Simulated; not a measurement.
# C3H9OSi−: a spread of methods and bases

How do the results and run time of C3H9OSi− respond when the settings are drawn wide?

Computed with an electronic-structure code, Gaussian basis. Level: the settings change from run to run.

### 1 The molecule

An earlier PBE0-D4 in a triple-zeta def2 set relaxation fixed the geometry.

SMILES `C[Si](C)(C)[O-]`, 14 atoms, charge -1, spin multiplicity 1.

Atoms are counted from 1 here; the program's logs count them from 0.

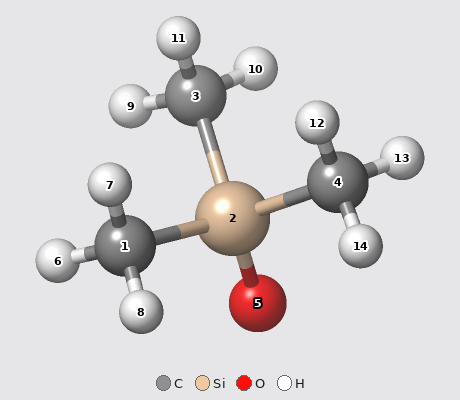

The geometry (carbon grey, silicon light orange, oxygen red, hydrogen white); atoms are numbered from 1 in the order of the file.

### 2 B3LYP5/def2-TZVPD

This run has charge -2, multiplicity 2, atoms shaken by 0.15 Å.

in.yaml reads:

```yaml
crystal:
  periodic: [false, false, false]
  atoms:
    - {symbol: C, position_ang: [-1.442492, 0.397134, 0.229489]}
    - {symbol: Si, position_ang: [0.232265, 0.556781, -0.538467]}
    - {symbol: C, position_ang: [1.062966, 0.255904, 1.102042]}
    - {symbol: C, position_ang: [0.247845, -1.257417, -1.303602]}
    - {symbol: O, position_ang: [0.806962, 1.741908, -1.025531]}
    - {symbol: H, position_ang: [-1.952006, 1.523781, 0.827964]}
    - {symbol: H, position_ang: [-1.878504, -0.487862, 0.686114]}
    - {symbol: H, position_ang: [-2.262675, 0.769491, -0.730699]}
    - {symbol: H, position_ang: [1.044722, 1.161877, 1.796174]}
    - {symbol: H, position_ang: [2.277086, 0.246001, 1.030933]}
    - {symbol: H, position_ang: [0.512203, -0.531009, 2.190940]}
    - {symbol: H, position_ang: [0.118350, -2.124070, -0.693857]}
    - {symbol: H, position_ang: [1.388043, -1.299732, -1.337284]}
    - {symbol: H, position_ang: [-0.179545, -1.174329, -2.150556]}
basis:
  gaussian: {orbitals: def2-TZVPD}
total_charge: -2
magnetization: {spin_polarized: true, initial_magnetization: 1}
hamiltonian: {xc: {name: B3LYP5}}
output: {forces: true}
```

Launch:

```console
$ dft run in.yaml --threads 2 --pin off --events-out ev --progress --plain --max-ram 32768MiB --backend cpu
```

The log of the run (excerpt; [...] marks lines left out):

```text
Functional definition: B3LYP5
  name "B3LYP5"
  cite "Stephens, Devlin, Chabalowski & Frisch, J. Phys. Chem. 98, 11623 (1994) doi:10.1021/j100096a001"
  cite "Becke, Phys. Rev. A 38, 3098 (1988) doi:10.1103/PhysRevA.38.3098"
  cite "Lee, Yang & Parr, Phys. Rev. B 37, 785 (1988) doi:10.1103/PhysRevB.37.785"
  cite "Vosko, Wilk & Nusair, Can. J. Phys. 58, 1200 (1980) doi:10.1139/p80-159"
[...]
1454 factors; their error is unknown
[...]
a density is far from that of the atoms, so the factors are made again for it
1945 factors; integrals over basis functions are off by at most 1.2e-3 eV
mean field -13173.96643848 eV, -484.1343369791 hartree, gradient 2.2e-5 eV, S^2 0.750317; 0 other end points of the search recorded, 0 dependent functions left out
[...]
reference -13173.96669772 eV, -484.1343465060 hartree; 26, 25 occupied and 249, 250 virtual orbitals, 1945 factors
Total energy: -13173.96669772 eV, -484.1343465060 hartree
Atom 0 at    -1.442492     0.397134     0.229489 Å, force    -5.774070     5.736818    -1.785898 eV/Å
Atom 1 at     0.232265     0.556781    -0.538467 Å, force    -4.393676   -10.634470     5.706927 eV/Å
Atom 2 at     1.062966     0.255904     1.102042 Å, force     2.481971    -0.299451     5.248014 eV/Å
Atom 3 at     0.247845    -1.257417    -1.303602 Å, force     5.680508     1.376795     5.445029 eV/Å
Atom 4 at     0.806962     1.741908    -1.025531 Å, force     4.147763     9.410586    -5.201900 eV/Å
Atom 5 at    -1.952006     1.523781     0.827964 Å, force     1.753264    -3.070271    -0.700232 eV/Å
Atom 6 at    -1.878504    -0.487862     0.686114 Å, force     0.127558    -0.095767     0.074715 eV/Å
Atom 7 at    -2.262675     0.769491    -0.730699 Å, force     1.763419    -1.651523     1.915406 eV/Å
Atom 8 at     1.044722     1.161877     1.796174 Å, force    -0.469424    -0.302864    -1.144936 eV/Å
Atom 9 at     2.277086     0.246001     1.030933 Å, force    -2.181404    -0.946713     0.276004 eV/Å
Atom 10 at     0.512203    -0.531009     2.190940 Å, force     1.737897     1.234821    -3.156865 eV/Å
Atom 11 at     0.118350    -2.124070    -0.693857 Å, force    -1.168909    -0.379830     0.597367 eV/Å
Atom 12 at     1.388043    -1.299732    -1.337284 Å, force    -0.834815    -0.055538    -0.978170 eV/Å
Atom 13 at    -0.179545    -1.174329    -2.150556 Å, force    -2.870081    -0.322594    -6.295461 eV/Å
Dipole moment:     0.180068     0.121607     0.184297 e Å
```

Wall time 54 s (2 threads, shared host); peak memory 1.3 GiB.

Largest force 12.844 eV/Å, ⟨S²⟩ 0.750.

### 3 PBE0/def2-SVPD

This run has relativity set to none.

in.yaml reads:

```yaml
crystal:
  periodic: [false, false, false]
  atoms:
    - {symbol: C, position_ang: [-1.646601, 0.538974, 0.169155]}
    - {symbol: Si, position_ang: [0.191791, 0.538323, -0.368574]}
    - {symbol: C, position_ang: [1.137469, 0.308397, 1.281159]}
    - {symbol: C, position_ang: [0.399610, -1.154727, -1.239890]}
    - {symbol: O, position_ang: [0.633121, 1.776948, -1.216605]}
    - {symbol: H, position_ang: [-1.862681, 1.429111, 0.770423]}
    - {symbol: H, position_ang: [-1.917724, -0.345403, 0.759208]}
    - {symbol: H, position_ang: [-2.296502, 0.572872, -0.712335]}
    - {symbol: H, position_ang: [1.010044, 1.193441, 1.914408]}
    - {symbol: H, position_ang: [2.209990, 0.195132, 1.087696]}
    - {symbol: H, position_ang: [0.798503, -0.568063, 1.847478]}
    - {symbol: H, position_ang: [0.080765, -1.997544, -0.613956]}
    - {symbol: H, position_ang: [1.449131, -1.311048, -1.513055]}
    - {symbol: H, position_ang: [-0.186896, -1.176424, -2.165144]}
basis:
  gaussian: {orbitals: def2-SVPD}
total_charge: -1
hamiltonian: {xc: {name: PBE0}, pseudopotentials: {relativity: none}}
```

The command is unchanged.

The log of the run:

```text
Functional definition: PBE0
  name "PBE0"
  cite "Adamo & Barone, J. Chem. Phys. 110, 6158 (1999) doi:10.1063/1.478522"
  cite "Perdew, Burke & Ernzerhof, Phys. Rev. Lett. 77, 3865 (1996) doi:10.1103/PhysRevLett.77.3865"
  parent pbe
  parameter a = 0.25
  parameter kappa = 0.804
  parameter beta = 0.06672455060314922
  exchange = (1 - a)*pbe_x(kappa = kappa, mu = beta*pi^2/3) + a*exact_x
  correlation = pbe_c(beta = beta)
1513 factors; their error is unknown
mean field evaluation 1: about -13160.1692 eV, gradient 6.5e1 eV
mean field evaluation 2: about -13134.2878 eV, gradient 1.2e2 eV
mean field evaluation 4: about -13169.3897 eV, gradient 4.6e0 eV
mean field evaluation 8: about -13169.4943 eV, gradient 2.0e-1 eV
mean field evaluation 16: about -13169.4944 eV, gradient 2.2e-5 eV
mean field -13169.49442337 eV, -483.9699934549 hartree, gradient 2.2e-5 eV, S^2 0.000000; 0 other end points of the search recorded, 0 dependent functions left out
reference -13169.49446248 eV, -483.9699948920 hartree; 25, 25 occupied and 154, 154 virtual orbitals, 1513 factors
Total energy: -13169.49446248 eV, -483.9699948920 hartree
```

Run time: 4.3 s. Hardware: 2 threads, shared host; peak memory 0.36 GiB.

### 4 B3LYP/def2-SVPD

This run has atoms shaken by 0.03 Å.

in.yaml reads:

```yaml
crystal:
  periodic: [false, false, false]
  atoms:
    - {symbol: C, position_ang: [-1.549048, 0.478842, 0.154605]}
    - {symbol: Si, position_ang: [0.238750, 0.568053, -0.378362]}
    - {symbol: C, position_ang: [1.086742, 0.274719, 1.221086]}
    - {symbol: C, position_ang: [0.367319, -1.136807, -1.251534]}
    - {symbol: O, position_ang: [0.609474, 1.756875, -1.221959]}
    - {symbol: H, position_ang: [-1.854940, 1.407970, 0.801093]}
    - {symbol: H, position_ang: [-1.951089, -0.311358, 0.724467]}
    - {symbol: H, position_ang: [-2.329571, 0.552998, -0.729169]}
    - {symbol: H, position_ang: [0.983054, 1.174608, 1.952248]}
    - {symbol: H, position_ang: [2.236687, 0.221130, 1.109749]}
    - {symbol: H, position_ang: [0.807760, -0.604661, 1.864276]}
    - {symbol: H, position_ang: [0.046389, -1.988170, -0.583451]}
    - {symbol: H, position_ang: [1.481050, -1.297570, -1.500394]}
    - {symbol: H, position_ang: [-0.225141, -1.179208, -2.150064]}
basis:
  gaussian: {orbitals: def2-SVPD}
total_charge: -1
hamiltonian: {xc: {name: B3LYP}}
```

The command is unchanged.

The log of the run (excerpt; [...] marks lines left out):

```text
Functional definition: B3LYP
  name "B3LYP"
  cite "Stephens, Devlin, Chabalowski & Frisch, J. Phys. Chem. 98, 11623 (1994) doi:10.1021/j100096a001"
  cite "Becke, Phys. Rev. A 38, 3098 (1988) doi:10.1103/PhysRevA.38.3098"
  cite "Lee, Yang & Parr, Phys. Rev. B 37, 785 (1988) doi:10.1103/PhysRevB.37.785"
  cite "Vosko, Wilk & Nusair, Can. J. Phys. 58, 1200 (1980) doi:10.1139/p80-159"
[...]
1505 factors; their error is unknown
[...]
mean field -13179.04935313 eV, -484.3211306472 hartree, gradient 2.5e-5 eV, S^2 0.000000; 0 other end points of the search recorded, 0 dependent functions left out
reference -13179.04966459 eV, -484.3211420931 hartree; 25, 25 occupied and 154, 154 virtual orbitals, 1505 factors
Total energy: -13179.04966459 eV, -484.3211420931 hartree
```

Wall time 4.3 s (2 threads, shared host); peak memory 0.36 GiB.

### 5 revPBE0/6-31++G**

Options: charge 0, multiplicity 2, restricted open-shell orbitals, finite nuclei, D3(BJ) dispersion.

in.yaml reads:

```yaml
crystal:
  periodic: [false, false, false]
  atoms:
    - {symbol: C, position_ang: [-1.646601, 0.538974, 0.169155]}
    - {symbol: Si, position_ang: [0.191791, 0.538323, -0.368574]}
    - {symbol: C, position_ang: [1.137469, 0.308397, 1.281159]}
    - {symbol: C, position_ang: [0.399610, -1.154727, -1.239890]}
    - {symbol: O, position_ang: [0.633121, 1.776948, -1.216605]}
    - {symbol: H, position_ang: [-1.862681, 1.429111, 0.770423]}
    - {symbol: H, position_ang: [-1.917724, -0.345403, 0.759208]}
    - {symbol: H, position_ang: [-2.296502, 0.572872, -0.712335]}
    - {symbol: H, position_ang: [1.010044, 1.193441, 1.914408]}
    - {symbol: H, position_ang: [2.209990, 0.195132, 1.087696]}
    - {symbol: H, position_ang: [0.798503, -0.568063, 1.847478]}
    - {symbol: H, position_ang: [0.080765, -1.997544, -0.613956]}
    - {symbol: H, position_ang: [1.449131, -1.311048, -1.513055]}
    - {symbol: H, position_ang: [-0.186896, -1.176424, -2.165144]}
basis:
  gaussian: {orbitals: "6-31++G**", nuclear_model: gaussian}
magnetization: {spin_polarized: false, initial_magnetization: 1}
hamiltonian: {xc: {name: revPBE0}, dispersion: d3bj}
output: {forces: true}
```

The command is unchanged.

The log of the run (excerpt; [...] marks lines left out):

```text
Functional definition: revPBE0
  name "revPBE0"
  cite "Zhang & Yang, Phys. Rev. Lett. 80, 890 (1998) doi:10.1103/PhysRevLett.80.890"
  cite "Adamo & Barone, J. Chem. Phys. 110, 6158 (1999) doi:10.1063/1.478522"
  cite "Perdew, Burke & Ernzerhof, Phys. Rev. Lett. 77, 3865 (1996) doi:10.1103/PhysRevLett.77.3865"
[...]
1381 factors; integrals over basis functions are off by at most 1.1e-3 eV
[...]
mean field -13178.22279178 eV, -484.2907550776 hartree, gradient 2.8e-9 eV, S^2 0.750000; 4 other end points of the search recorded, 0 dependent functions left out
[...]
reference -13178.22288549 eV, -484.2907585216 hartree; 25, 24 occupied and 128, 129 virtual orbitals, 1381 factors
Total energy: -13178.85996305 eV, -484.3141706901 hartree
Atom 0 at    -1.646601     0.538974     0.169155 Å, force     0.129003     0.609810    -0.221767 eV/Å
[...]
Atom 4 at     0.633121     1.776948    -1.216605 Å, force     1.297155     3.002059    -1.725275 eV/Å
Atom 5 at    -1.862681     1.429111     0.770423 Å, force    -0.083174     0.002939     0.025318 eV/Å
Atom 6 at    -1.917724    -0.345403     0.759208 Å, force     0.252149     0.005101    -0.097705 eV/Å
Atom 7 at    -2.296502     0.572872    -0.712335 Å, force    -0.043396    -0.017610     0.016912 eV/Å
Atom 8 at     1.010044     1.193441     1.914408 Å, force    -0.005911    -0.015788     0.003949 eV/Å
Atom 9 at     2.209990     0.195132     1.087696 Å, force    -0.010724    -0.011481     0.005529 eV/Å
Atom 10 at     0.798503    -0.568063     1.847478 Å, force    -0.269840     0.037018    -0.435887 eV/Å
Atom 11 at     0.080765    -1.997544    -0.613956 Å, force    -0.039745     0.246675     0.103320 eV/Å
Atom 12 at     1.449131    -1.311048    -1.513055 Å, force     0.012475    -0.076707    -0.040311 eV/Å
Atom 13 at    -0.186896    -1.176424    -2.165144 Å, force    -0.005869    -0.047965    -0.008598 eV/Å
Dipole moment:    -0.037048    -0.298711     0.305207 e Å
```

Wall time 2 min (2 threads, shared host); peak memory 0.62 GiB.

Largest force 6.084 eV/Å, dipole 2.06 D.

### 6 B97M-V/def2-TZVPD

Options: density fitting with cc-pVTZ-jkfit, finite nuclei.

in.yaml, as its differences from that of step 5:

```diff
@@ -18,5 +18,5 @@
 basis:
-  gaussian: {orbitals: "6-31++G**", nuclear_model: gaussian}
-magnetization: {spin_polarized: false, initial_magnetization: 1}
-hamiltonian: {xc: {name: revPBE0}, dispersion: d3bj}
+  gaussian: {orbitals: def2-TZVPD, fitting: {mean_field: cc-pVTZ-jkfit}, nuclear_model: gaussian}
+total_charge: -1
+hamiltonian: {xc: {name: B97M-V}}
 output: {forces: true}
```

Launched as before.

The log of the run (excerpt; [...] marks lines left out):

```text
Functional definition: B97M-V
  name "B97M-V"
  cite "Mardirossian & Head-Gordon, J. Chem. Phys. 142, 074111 (2015) doi:10.1063/1.4907719"
  cite "Becke, J. Chem. Phys. 107, 8554 (1997) doi:10.1063/1.475007"
  cite "Vydrov & Van Voorhis, J. Chem. Phys. 133, 244103 (2010) doi:10.1063/1.3521275"
  # Of w^i u^j: cxij and so on, Table III.
[...]
  gx(w, u) = cx00 + cx01*u + cx02*u^2 + (cx10 + cx11*u)*w
  gss(w, u) = css00 + css02*u^2 + css10*w + (css32*w^3 + css42*w^4)*u^2
  gos(w, u) = cos00 + cos01*u + cos03*u^3 + cos10*w + cos32*w^3*u^2
[...]
      + integral(e_c_pw_mod_opposite_spin*gos(b97_w_opposite, b97_u_opposite)) + vv10(b, c)
707 factors; integrals over basis functions are off by at most 7.1e-1 eV
[...]
mean field -13185.31816994 eV, -484.5515054157 hartree, gradient 5.1e-5 eV, S^2 0.000000; 0 other end points of the search recorded, 0 dependent functions left out
[...]
Atom 4 at     0.633121     1.776948    -1.216605 Å, force    -0.061849    -0.173819     0.119015 eV/Å
Atom 5 at    -1.862681     1.429111     0.770423 Å, force    -0.007532    -0.122754    -0.072617 eV/Å
Atom 6 at    -1.917724    -0.345403     0.759208 Å, force    -0.004658     0.106901    -0.060166 eV/Å
Atom 7 at    -2.296502     0.572872    -0.712335 Å, force     0.052540    -0.004449     0.132793 eV/Å
Atom 8 at     1.010044     1.193441     1.914408 Å, force     0.037086    -0.126895    -0.054137 eV/Å
Atom 9 at     2.209990     0.195132     1.087696 Å, force    -0.128967     0.011506     0.060140 eV/Å
Atom 10 at     0.798503    -0.568063     1.847478 Å, force     0.060200     0.100931    -0.035168 eV/Å
Atom 11 at     0.080765    -1.997544    -0.613956 Å, force     0.042716     0.067529    -0.093056 eV/Å
Atom 12 at     1.449131    -1.311048    -1.513055 Å, force    -0.140866    -0.012554     0.019798 eV/Å
Atom 13 at    -0.186896    -1.176424    -2.165144 Å, force     0.085659    -0.031183     0.109948 eV/Å
Dipole moment:    -0.264856    -0.743306     0.508907 e Å
```

Run time: 18 s. Hardware: 2 threads, shared host; peak memory 0.56 GiB.

Largest force 0.220 eV/Å.

### 7 r2SCAN/cc-pVDZ

This run has a grid of angular degree 23, D3(BJ) dispersion.

in.yaml, as its differences from that of step 6:

```diff
@@ -18,5 +18,5 @@
 basis:
-  gaussian: {orbitals: def2-TZVPD, fitting: {mean_field: cc-pVTZ-jkfit}, nuclear_model: gaussian}
+  gaussian: {orbitals: cc-pVDZ, final_grid: {core_spheres: 8, valence_spheres: 7, degree: 23}}
 total_charge: -1
-hamiltonian: {xc: {name: B97M-V}}
+hamiltonian: {xc: {name: r2SCAN}, dispersion: d3bj}
 output: {forces: true}
```

The command is unchanged.

The log of the run (excerpt; [...] marks lines left out):

```text
Warning: the engine holds no damping parameters fitted to this dispersion correction and functional, so the run takes those fitted to r2scan beside the three-body term, which d3bj leaves out (hamiltonian.dispersion, under Limitations)
Functional definition: r2SCAN
  name "r2SCAN"
  cite "Furness, Kaplan, Ning, Perdew & Sun, J. Phys. Chem. Lett. 11, 8208 (2020) doi:10.1021/acs.jpclett.0c02405"
  cite "Furness, Kaplan, Ning, Perdew & Sun, J. Phys. Chem. Lett. 11, 9248 (2020) doi:10.1021/acs.jpclett.0c03077"
  parent r2scan
[...]
1435 factors; their error is unknown
[...]
mean field -13180.85085760 eV, -484.3873347150 hartree, gradient 1.3e-5 eV, S^2 0.000000; 0 other end points of the search recorded, 0 dependent functions left out
[...]
reference -13180.85087287 eV, -484.3873352764 hartree; 25, 25 occupied and 94, 94 virtual orbitals, 1435 factors
Total energy: -13180.93783724 eV, -484.3905311580 hartree
[...]
Atom 3 at     0.399610    -1.154727    -1.239890 Å, force    -0.071048     0.081247     0.197803 eV/Å
Atom 4 at     0.633121     1.776948    -1.216605 Å, force     0.413433     1.163914    -0.796454 eV/Å
Atom 5 at    -1.862681     1.429111     0.770423 Å, force    -0.089847     0.263309     0.182333 eV/Å
Atom 6 at    -1.917724    -0.345403     0.759208 Å, force    -0.161223    -0.263326     0.199430 eV/Å
Atom 7 at    -2.296502     0.572872    -0.712335 Å, force    -0.216837     0.012268    -0.251823 eV/Å
Atom 8 at     1.010044     1.193441     1.914408 Å, force    -0.023428     0.257540     0.211979 eV/Å
Atom 9 at     2.209990     0.195132     1.087696 Å, force     0.332781    -0.033526    -0.029569 eV/Å
Atom 10 at     0.798503    -0.568063     1.847478 Å, force    -0.061435    -0.271109     0.236147 eV/Å
Atom 11 at     0.080765    -1.997544    -0.613956 Å, force    -0.085657    -0.320734     0.150950 eV/Å
Atom 12 at     1.449131    -1.311048    -1.513055 Å, force     0.312718    -0.072570    -0.098349 eV/Å
Atom 13 at    -0.186896    -1.176424    -2.165144 Å, force    -0.169920    -0.032057    -0.286245 eV/Å
Dipole moment:    -0.237275    -0.665865     0.455899 e Å
```

Run time: 2.2 s. Hardware: 2 threads, shared host.

Largest force 1.470 eV/Å.

### 8 r2SCAN0/def2-TZVPD

Options: atoms shaken by 0.03 Å, density fitting with cc-pVTZ-jkfit, D3(BJ) with three-body dispersion.

in.yaml reads:

```yaml
crystal:
  periodic: [false, false, false]
  atoms:
    - {symbol: C, position_ang: [-1.662293, 0.540805, 0.169820]}
    - {symbol: Si, position_ang: [0.161192, 0.570174, -0.365412]}
    - {symbol: C, position_ang: [1.177595, 0.340172, 1.217182]}
    - {symbol: C, position_ang: [0.453709, -1.157651, -1.236291]}
    - {symbol: O, position_ang: [0.602621, 1.769125, -1.234125]}
    - {symbol: H, position_ang: [-1.853614, 1.384314, 0.757354]}
    - {symbol: H, position_ang: [-1.881570, -0.324683, 0.768456]}
    - {symbol: H, position_ang: [-2.291964, 0.657460, -0.749645]}
    - {symbol: H, position_ang: [1.018010, 1.222523, 1.859320]}
    - {symbol: H, position_ang: [2.244067, 0.200463, 1.099768]}
    - {symbol: H, position_ang: [0.820523, -0.558840, 1.849320]}
    - {symbol: H, position_ang: [0.107232, -2.032141, -0.598700]}
    - {symbol: H, position_ang: [1.451934, -1.298392, -1.531272]}
    - {symbol: H, position_ang: [-0.194468, -1.176417, -2.190200]}
basis:
  gaussian: {orbitals: def2-TZVPD, fitting: {mean_field: cc-pVTZ-jkfit}}
total_charge: -1
hamiltonian: {xc: {name: r2SCAN0}, dispersion: d3bjatm}
output: {forces: true}
```

The command is unchanged.

The log of the run (excerpt; [...] marks lines left out):

```text
Functional definition: r2SCAN0
  name "r2SCAN0"
  cite "Bursch, Neugebauer, Ehlert & Grimme, J. Chem. Phys. 156, 134105 (2022) doi:10.1063/5.0086040"
  cite "Furness, Kaplan, Ning, Perdew & Sun, J. Phys. Chem. Lett. 11, 8208 (2020) doi:10.1021/acs.jpclett.0c02405"
  cite "Furness, Kaplan, Ning, Perdew & Sun, J. Phys. Chem. Lett. 11, 9248 (2020) doi:10.1021/acs.jpclett.0c03077"
  parent r2scan
[...]
707 factors; integrals over basis functions are off by at most 7.1e-1 eV
[...]
mean field -13183.04083766 eV, -484.4678149981 hartree, gradient 5.4e-5 eV, S^2 0.000000; 0 other end points of the search recorded, 0 dependent functions left out
[...]
reference -13183.04085414 eV, -484.4678156035 hartree; 25, 25 occupied and 250, 250 virtual orbitals, 707 factors
Total energy: -13183.13906659 eV, -484.4714248447 hartree
[...]
Atom 4 at     0.602621     1.769125    -1.234125 Å, force    -0.027808     0.562197    -0.261585 eV/Å
Atom 5 at    -1.853614     1.384314     0.757354 Å, force    -0.293631     1.445995     0.993890 eV/Å
Atom 6 at    -1.881570    -0.324683     0.768456 Å, force    -0.415876    -0.555007    -0.035197 eV/Å
Atom 7 at    -2.291964     0.657460    -0.749645 Å, force     0.390098    -0.497227     0.861253 eV/Å
Atom 8 at     1.018010     1.222523     1.859320 Å, force     0.193721    -0.206733    -0.122914 eV/Å
Atom 9 at     2.244067     0.200463     1.099768 Å, force     0.214420     0.101512    -0.306065 eV/Å
Atom 10 at     0.820523    -0.558840     1.849320 Å, force     0.412700     1.224127    -0.937202 eV/Å
Atom 11 at     0.107232    -2.032141    -0.598700 Å, force     0.481166     0.918701    -0.704797 eV/Å
Atom 12 at     1.451934    -1.298392    -1.531272 Å, force     1.391470    -0.187466    -0.316976 eV/Å
Atom 13 at    -0.194468    -1.176417    -2.190200 Å, force     0.962708    -0.051246     1.319189 eV/Å
Dipole moment:    -0.293013    -0.678700     0.583935 e Å
```

Wall time 12 s (2 threads, shared host); peak memory 0.57 GiB.

Largest force 3.235 eV/Å.

(Continued in part 2 of 2.)
